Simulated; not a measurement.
## CaF2 (Fluorite, Fm-3m): free strain along [001] against strain, fitted and tested on a withheld row

System: CaF2 (Fluorite, Fm-3m), 2 F and 1 Ca in the cell. From the study “CaF2 (Fluorite, Fm-3m): modes against biaxial strain in the (001) plane”.

Method: DFT LDA, scalar-relativistic, plane waves, PAW; PAW set soft_1. Settings shared by all rows: cutoff 420 eV, 8×8×8 k-mesh. The PAW files were made for PBE; the program adapts parts of them to the functional of the run, but their partial waves stay those of PBE, an approximation that was not tested in this session. Only the zone centre was solved, so an instability at another wavevector cannot show here.

Stress is positive in compression; energies are extrapolated to zero smearing, and E0 is that at rest; the axis is the normal of the plane; the edges not held and the atoms are relaxed in each cell.

Results; the value marked ? is withheld:

```csv
strain (%),free strain along [001] (%)
-4,?
-3,2.044
-2,1.329
-1,0.644
0,0.000
1,-0.621
2,-1.203
3,-1.748
4,-2.256
```

**Question.** What free strain along [001] should the row at strain = -4 % hold? Fit a suitable law to the other rows.

**Law.** A free edge answers a strain in proportion at first, so a cubic holds the ratio and its change. In symbols, y = c0 + c1 x + c2 x² + c3 x³, both in %, with free strain along [001] in %.

**Fit.** Least squares on 8 rows gives c0 = -0.0037619, c1 = -0.63363, c2 = 0.016845 and c3 = 1.9444e-4.

```csv
strain (%),computed,fit,computed − fit
-3,2.044,2.0435,0.0005
-2,1.329,1.3293,-0.0003
-1,0.644,0.6465,-0.0025
0,0.000,-0.0038,0.0038
1,-0.621,-0.6204,-0.0006
2,-1.203,-1.2021,-0.0009
3,-1.748,-1.7478,-0.0002
4,-2.256,-2.2563,0.0003
```

At zero strain the ratio is −c1 = 0.634, which for a (001) plane of a cubic crystal is 2 C12/C11.

**Prediction.** At strain = -4 % the law predicts 2.7878 %. The computed value is 2.787 %, 0.0008 below the prediction (under 0.1 % of it). The row lies beyond the fitted rows, so this is an extrapolation. The miss is smaller than the rms residual of the fit, 0.0017.

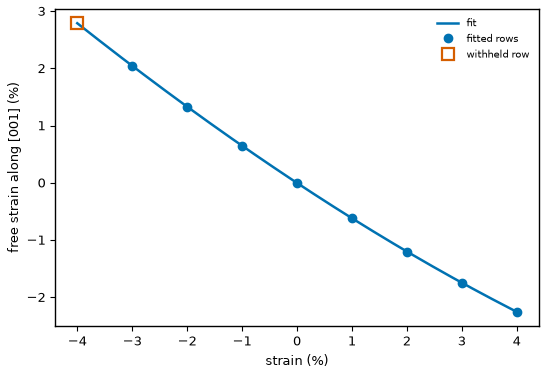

The rows, the fitted law and the withheld row.

Wall times in the study that this comes from, which may hold more runs than are used here (LDA, CaF2, 3 atoms, k-mesh 8×8×8, cutoff 420 eV), all on 4 threads of Intel Xeon at 2.50GHz (Skylake/Cascade Lake), shared host:

| run | runs | wall time |
| --- | --- | --- |
| cell relaxation | 10 | 2.3 to 13 s each |
| DFPT phonons | 9 | 16 to 82 s each |

[Logs are printed without paths, hosts, clocks, repeated set-up lines and the standing remarks that a program may print on its own settings, such as how far it seeks lower states.]

[Hosts, paths, dates, database ids (printed as entryN), source tags and the programs' standing remarks are cut or masked in the printed files.]
